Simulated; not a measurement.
# BaC₂: band edges and thermopower

BaC₂ in the trigonal space group R3̄m; a = 5.083 Å and c = 7.362 Å. The bands were computed in the unnamed code with LDA on 18 × 18 × 18 k-points. The curves assume rigid bands and one relaxation time τ for all carriers. The cell was relaxed with PBEsol.

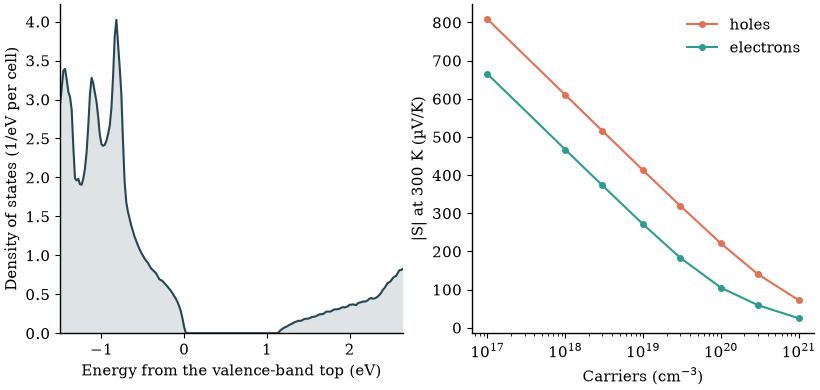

The computed gap is 1.14 eV; gaps from LDA are as a rule too small. Within 0.3 eV of the edges of the gap the cell has 0.15 states below and 0.034 above, both spins counted. Where an edge holds more states, the same number of carriers leaves the Fermi level further out of the band, so |S| is larger for holes: 221 against 105 µV/K for electrons at 10²⁰ cm⁻³. The structure is taken as given: this run doesn't tell whether it is the form that the compound takes at room conditions.

Wall times in the study that this comes from, which may hold more runs than are used here (unnamed code, LDA, BaC2, 3 atoms, k-mesh 9×9×9, cutoff 420 eV), all on 2 threads of Arm Neoverse V2, shared host:

| run | dense mesh | wall time |
| --- | --- | --- |
| SCF | – | 2.3 s |
| SCF, dense-mesh levels and bands, from a saved state | 18×18×18 | 11 s |
| SCF and states at listed k-points, from a saved state | – | 3.7 s |
